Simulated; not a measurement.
# GeH7NOSi2: single points with varied inputs

Aim: run GeH7NOSi2 under a spread of inputs, and see what each costs and gives.

Computed with an electronic-structure code, Gaussian basis. Level: the settings change from run to run.

### Step 1. The molecule

The geometry comes from an earlier relaxation with PBE0-D4 in a triple-zeta def2 set; it is a stationary point, not always the lowest conformer.

SMILES `[OH][Ge][N]([SiH3])[SiH3]`, 12 atoms, charge 0, spin multiplicity 1.

Atoms are counted from 1 here; the program's logs count them from 0.

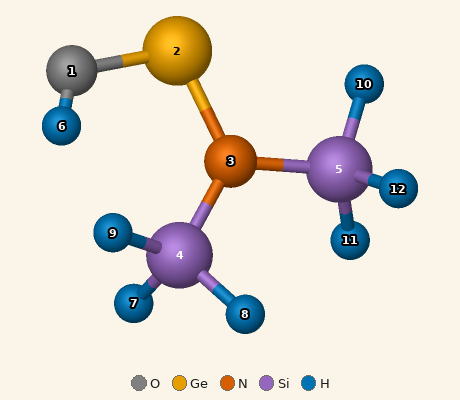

The geometry (oxygen grey, germanium amber, nitrogen orange, silicon purple, hydrogen blue); atoms are numbered from 1 in the order of the file.

### Step 2. r2SCAN/aug-cc-pVTZ

Options: charge +1, multiplicity 2, atoms shaken by 0.15 Å, the search for lower states set to light.

in.yaml

```yaml
crystal:
  periodic: [false, false, false]
  atoms:
    - {symbol: O, position_ang: [-0.937918, 2.462156, 0.798246]}
    - {symbol: Ge, position_ang: [0.825610, 2.105108, 0.182717]}
    - {symbol: N, position_ang: [0.268924, 0.047941, 0.159598]}
    - {symbol: Si, position_ang: [-1.016518, -0.601841, -0.202294]}
    - {symbol: Si, position_ang: [1.587623, -0.677163, -0.165593]}
    - {symbol: H, position_ang: [-2.147286, 2.117011, 0.612815]}
    - {symbol: H, position_ang: [-1.897612, -0.476428, -1.102583]}
    - {symbol: H, position_ang: [-1.054402, -1.934573, 0.419257]}
    - {symbol: H, position_ang: [-2.324766, 0.239653, 1.068535]}
    - {symbol: H, position_ang: [3.050600, -0.024206, -0.466542]}
    - {symbol: H, position_ang: [1.482136, -1.635629, -1.653596]}
    - {symbol: H, position_ang: [1.714987, -1.878039, 0.619347]}
basis:
  gaussian: {orbitals: aug-cc-pVTZ}
total_charge: 1
magnetization: {spin_polarized: true, initial_magnetization: 1}
hamiltonian: {xc: {name: r2SCAN}}
scf: {lower_state_search: light}
output: {forces: true}
```

The run is started by

```
> dft run in.yaml --threads 4 --pin off --events-out ev --progress --plain --max-ram 11315MiB
```

What it wrote (excerpt; [...] marks lines left out):

```text
Functional definition: r2SCAN
  name "r2SCAN"
  cite "Furness, Kaplan, Ning, Perdew & Sun, J. Phys. Chem. Lett. 11, 8208 (2020) doi:10.1021/acs.jpclett.0c02405"
  cite "Furness, Kaplan, Ning, Perdew & Sun, J. Phys. Chem. Lett. 11, 9248 (2020) doi:10.1021/acs.jpclett.0c03077"
  parent r2scan
[...]
1975 factors; their error is unknown
[...]
mean field -75910.34232021 eV, -2789.6536263895 hartree, gradient 2.5e-5 eV, S^2 0.767996; 6 other end points of the search recorded, 0 dependent functions left out
[...]
reference -75910.34234543 eV, -2789.6536273165 hartree; 41, 40 occupied and 371, 372 virtual orbitals, 1975 factors
Total energy: -75910.34234543 eV, -2789.6536273165 hartree
Atom 0 at    -0.937918     2.462156     0.798246 Å, force    -2.728200    -1.069708    -1.551727 eV/Å
Atom 1 at     0.825610     2.105108     0.182717 Å, force    -3.657977     0.146343     1.116669 eV/Å
Atom 2 at     0.268924     0.047941     0.159598 Å, force     3.095230     9.389290     2.158577 eV/Å
Atom 3 at    -1.016518    -0.601841    -0.202294 Å, force    -5.843434    -5.373805     4.329291 eV/Å
Atom 4 at     1.587623    -0.677163    -0.165593 Å, force     9.012469    -5.813485    -4.318762 eV/Å
Atom 5 at    -2.147286     2.117011     0.612815 Å, force     5.445619     1.168809     0.727709 eV/Å
Atom 6 at    -1.897612    -0.476428    -1.102583 Å, force    -4.095522     1.359499    -4.863680 eV/Å
Atom 7 at    -1.054402    -1.934573     0.419257 Å, force    -0.159827    -0.344497    -0.186509 eV/Å
Atom 8 at    -2.324766     0.239653     1.068535 Å, force     0.740633    -0.277038    -0.646043 eV/Å
Atom 9 at     3.050600    -0.024206    -0.466542 Å, force    -1.995319    -0.052452     0.734059 eV/Å
Atom 10 at     1.482136    -1.635629    -1.653596 Å, force    -0.113839     1.481752     1.604046 eV/Å
Atom 11 at     1.714987    -1.878039     0.619347 Å, force     0.300169    -0.614709     0.896369 eV/Å
Dipole moment:    -0.376901    -0.172260    -0.228780 e Å
```

It took 70 s on 4 threads of Arm Neoverse V2, shared host; peak memory 1.7 GiB.

Largest force 11.562 eV/Å, ⟨S²⟩ 0.768.

### Step 3. r2SCAN/cc-pVTZ-DK

Set apart from the defaults: D3(BJ) with three-body dispersion.

in.yaml

```yaml
crystal:
  periodic: [false, false, false]
  atoms:
    - {symbol: O, position_ang: [-0.993967, 2.618331, 0.681142]}
    - {symbol: Ge, position_ang: [0.641035, 2.040241, 0.266864]}
    - {symbol: N, position_ang: [0.326876, 0.203901, -0.007099]}
    - {symbol: Si, position_ang: [-1.226869, -0.566696, 0.014476]}
    - {symbol: Si, position_ang: [1.718168, -0.772973, -0.377807]}
    - {symbol: H, position_ang: [-1.691062, 1.966846, 0.815747]}
    - {symbol: H, position_ang: [-1.900405, -0.503379, -1.309028]}
    - {symbol: H, position_ang: [-1.074506, -1.992486, 0.408402]}
    - {symbol: H, position_ang: [-2.122601, 0.094369, 1.007743]}
    - {symbol: H, position_ang: [2.888251, 0.137242, -0.502180]}
    - {symbol: H, position_ang: [1.528004, -1.509860, -1.656699]}
    - {symbol: H, position_ang: [1.983976, -1.770536, 0.692340]}
basis:
  gaussian: {orbitals: cc-pVTZ-DK}
hamiltonian: {xc: {name: r2SCAN}, dispersion: d3bjatm}
output: {forces: true}
```

Launched as before.

What it wrote (excerpt; [...] marks lines left out):

```text
Functional definition: r2SCAN
  name "r2SCAN"
  cite "Furness, Kaplan, Ning, Perdew & Sun, J. Phys. Chem. Lett. 11, 8208 (2020) doi:10.1021/acs.jpclett.0c02405"
  cite "Furness, Kaplan, Ning, Perdew & Sun, J. Phys. Chem. Lett. 11, 9248 (2020) doi:10.1021/acs.jpclett.0c03077"
  parent r2scan
[...]
1676 factors; their error is unknown
[...]
mean field -76553.66654392 eV, -2813.2953555500 hartree, gradient 3.4e-5 eV, S^2 0.000000; 0 other end points of the search recorded, 0 dependent functions left out
[...]
reference -76553.66655812 eV, -2813.2953560719 hartree; 41, 41 occupied and 228, 228 virtual orbitals, 1676 factors
Total energy: -76553.76546547 eV, -2813.2989908500 hartree
Relativity: scalar
Atom 0 at    -0.993967     2.618331     0.681142 Å, force     0.042725     0.120197     0.003574 eV/Å
Atom 1 at     0.641035     2.040241     0.266864 Å, force    -0.008045     0.031835     0.009139 eV/Å
Atom 2 at     0.326876     0.203901    -0.007099 Å, force     0.029950     0.144875     0.031850 eV/Å
Atom 3 at    -1.226869    -0.566696     0.014476 Å, force    -0.163966    -0.065508     0.013346 eV/Å
Atom 4 at     1.718168    -0.772973    -0.377807 Å, force     0.153416    -0.089557    -0.039496 eV/Å
Atom 5 at    -1.691062     1.966846     0.815747 Å, force    -0.049528    -0.087600    -0.004299 eV/Å
Atom 6 at    -1.900405    -0.503379    -1.309028 Å, force    -0.013273    -0.001721    -0.019063 eV/Å
Atom 7 at    -1.074506    -1.992486     0.408402 Å, force    -0.007098    -0.017424     0.003841 eV/Å
Atom 8 at    -2.122601     0.094369     1.007743 Å, force    -0.011982     0.000078     0.012807 eV/Å
Atom 9 at     2.888251     0.137242    -0.502180 Å, force     0.014485    -0.004362    -0.004129 eV/Å
Atom 10 at     1.528004    -1.509860    -1.656699 Å, force     0.003789    -0.014364    -0.016936 eV/Å
Atom 11 at     1.983976    -1.770536     0.692340 Å, force     0.009528    -0.016448     0.009366 eV/Å
Dipole moment:    -0.011584    -0.210055    -0.006096 e Å
```

Run time: 8 s. Hardware: 4 threads of Arm Neoverse V2, shared host; peak memory 0.48 GiB.

Largest force 0.182 eV/Å, dipole 1.01 D.

### Step 4. LC-wPBE/6-31G

Set apart from the defaults: density fitting with def2-universal-jkfit.

Edit in.yaml of step 3 so:

```diff
@@ -16,4 +16,3 @@
 basis:
-  gaussian: {orbitals: cc-pVTZ-DK}
-hamiltonian: {xc: {name: r2SCAN}, dispersion: d3bjatm}
-output: {forces: true}
+  gaussian: {orbitals: 6-31G, fitting: {mean_field: def2-universal-jkfit}}
+hamiltonian: {xc: {name: LC-wPBE}}
```

The command is unchanged.

What it wrote (excerpt; [...] marks lines left out):

```text
Functional definition: LC-wPBE
  name "LC-wPBE"
  cite "Vydrov & Scuseria, J. Chem. Phys. 125, 234109 (2006) doi:10.1063/1.2409292"
  cite "Heyd & Scuseria, J. Chem. Phys. 120, 7274 (2004) doi:10.1063/1.1668634"
  cite "Ernzerhof & Perdew, J. Chem. Phys. 109, 3313 (1998) doi:10.1063/1.476928"
  cite "Perdew, Burke & Ernzerhof, Phys. Rev. Lett. 77, 3865 (1996) doi:10.1103/PhysRevLett.77.3865"
  parent pbe
[...]
802 factors; integrals over basis functions are off by at most 7.5e-2 eV
802 factors; integrals over basis functions are off by at most 2.9e-6 eV
[...]
mean field -75897.39896479 eV, -2789.1779668513 hartree, gradient 2.5e-5 eV, S^2 0.000000; 0 other end points of the search recorded, 0 dependent functions left out
reference -75897.39896480 eV, -2789.1779668516 hartree; 41, 41 occupied and 46, 46 virtual orbitals, 802 factors
Total energy: -75897.39896480 eV, -2789.1779668516 hartree
```

Wall time 1.1 s (4 threads of Arm Neoverse V2, shared host).

### Step 5. HSE06/def2-SVP

This run has atoms shaken by 0.03 Å, the search for lower states set to light.

in.yaml

```yaml
crystal:
  periodic: [false, false, false]
  atoms:
    - {symbol: O, position_ang: [-1.007827, 2.631570, 0.718444]}
    - {symbol: Ge, position_ang: [0.668969, 1.985688, 0.291587]}
    - {symbol: N, position_ang: [0.352012, 0.197618, -0.027372]}
    - {symbol: Si, position_ang: [-1.260550, -0.561533, 0.039557]}
    - {symbol: Si, position_ang: [1.719510, -0.789965, -0.369433]}
    - {symbol: H, position_ang: [-1.738876, 1.949979, 0.848223]}
    - {symbol: H, position_ang: [-1.915078, -0.481324, -1.274541]}
    - {symbol: H, position_ang: [-1.085979, -2.007171, 0.381288]}
    - {symbol: H, position_ang: [-2.166947, 0.122103, 0.971628]}
    - {symbol: H, position_ang: [2.879769, 0.172221, -0.459813]}
    - {symbol: H, position_ang: [1.499239, -1.526373, -1.712215]}
    - {symbol: H, position_ang: [1.959460, -1.738126, 0.658482]}
basis:
  gaussian: {orbitals: def2-SVP}
hamiltonian: {xc: {name: HSE06}}
scf: {lower_state_search: light}
output: {forces: true}
```

Launched as before.

What it wrote (excerpt; [...] marks lines left out):

```text
Functional definition: HSE06
  name "HSE06"
  cite "Heyd, Scuseria & Ernzerhof, J. Chem. Phys. 118, 8207 (2003) doi:10.1063/1.1564060"
  cite "Krukau, Vydrov, Izmaylov & Scuseria, J. Chem. Phys. 125, 224106 (2006) doi:10.1063/1.2404663"
  cite "Heyd & Scuseria, J. Chem. Phys. 120, 7274 (2004) doi:10.1063/1.1668634"
  cite "Ernzerhof & Perdew, J. Chem. Phys. 109, 3313 (1998) doi:10.1063/1.476928"
  cite "Perdew, Burke & Ernzerhof, Phys. Rev. Lett. 77, 3865 (1996) doi:10.1103/PhysRevLett.77.3865"
  parent pbe
[...]
  # The whole range is PBE's own exchange, as in plane waves. The composition of these papers is wPBEh.
[...]
1275 factors; integrals over basis functions are off by at most 1.2e-3 eV
120 factors; integrals over basis functions are off by at most 4.8e-7 eV
[...]
Atom 2 at     0.352012     0.197618    -0.027372 Å, force    -1.655595    -0.230422     0.419427 eV/Å
Atom 3 at    -1.260550    -0.561533     0.039557 Å, force     0.929713    -0.118634    -0.418826 eV/Å
Atom 4 at     1.719510    -0.789965    -0.369433 Å, force     0.471987     0.444182    -2.028731 eV/Å
Atom 5 at    -1.738876     1.949979     0.848223 Å, force     1.314047     1.263156    -0.252864 eV/Å
Atom 6 at    -1.915078    -0.481324    -1.274541 Å, force    -0.196293     0.003002    -0.423714 eV/Å
Atom 7 at    -1.085979    -2.007171     0.381288 Å, force    -0.075585     0.066974     0.147486 eV/Å
Atom 8 at    -2.166947     0.122103     0.971628 Å, force    -0.172880     0.161887     0.515600 eV/Å
Atom 9 at     2.879769     0.172221    -0.459813 Å, force    -0.076028    -0.279655    -0.069646 eV/Å
Atom 10 at     1.499239    -1.526373    -1.712215 Å, force     0.251272     0.323908     0.699178 eV/Å
Atom 11 at     1.959460    -1.738126     0.658482 Å, force     0.302882    -1.127466     1.093876 eV/Å
Dipole moment:    -0.054599    -0.386567     0.032720 e Å
```

It took 2.5 s on 4 threads of Arm Neoverse V2, shared host; peak memory 0.35 GiB.

Largest force 2.130 eV/Å, dipole 1.88 D.

### Step 6. revPBE/aug-cc-pVTZ

Set apart from the defaults: multiplicity 3, atoms shaken by 0.15 Å, a point charge of 0.50 e beside it, D3(BJ) dispersion.

in.yaml

```yaml
crystal:
  periodic: [false, false, false]
  atoms:
    - {symbol: O, position_ang: [-1.020256, 2.763486, 0.567793]}
    - {symbol: Ge, position_ang: [0.688095, 2.109491, 0.351501]}
    - {symbol: N, position_ang: [0.594248, 0.057389, 0.259733]}
    - {symbol: Si, position_ang: [-1.326107, -0.752581, -0.014380]}
    - {symbol: Si, position_ang: [1.636814, -0.536673, -0.415625]}
    - {symbol: H, position_ang: [-2.019160, 2.227945, 0.997378]}
    - {symbol: H, position_ang: [-1.864548, -0.495882, -1.524489]}
    - {symbol: H, position_ang: [-0.903628, -2.058941, 0.490726]}
    - {symbol: H, position_ang: [-1.917228, 0.101387, 0.833044]}
    - {symbol: H, position_ang: [2.830330, 0.273326, -0.676801]}
    - {symbol: H, position_ang: [1.625602, -1.573253, -1.760700]}
    - {symbol: H, position_ang: [1.901834, -1.590362, 0.714174]}
basis:
  gaussian: {orbitals: aug-cc-pVTZ, point_charges: [{charge: 0.50, position_ang: [6.041, -0.476, 0.156]}]}
magnetization: {spin_polarized: true, initial_magnetization: 2}
hamiltonian: {xc: {name: revPBE}, dispersion: d3bj}
```

Launched as before.

What it wrote (excerpt; [...] marks lines left out):

```text
Functional definition: revPBE
  name "revPBE"
  cite "Zhang & Yang, Phys. Rev. Lett. 80, 890 (1998) doi:10.1103/PhysRevLett.80.890"
  cite "Perdew, Burke & Ernzerhof, Phys. Rev. Lett. 77, 3865 (1996) doi:10.1103/PhysRevLett.77.3865"
[...]
1975 factors; their error is unknown
[...]
mean field -75911.63558192 eV, -2789.7011528808 hartree, gradient 2.7e-5 eV, S^2 2.005384; 4 other end points of the search recorded, 0 dependent functions left out
reference -75911.63570562 eV, -2789.7011574268 hartree; 42, 40 occupied and 370, 372 virtual orbitals, 1975 factors
Total energy: -75912.43118908 eV, -2789.7303909047 hartree
```

It took 39 s on 4 threads of Arm Neoverse V2, shared host; peak memory 1.7 GiB.

⟨S²⟩ 2.005.

[end of part 1 of 2]
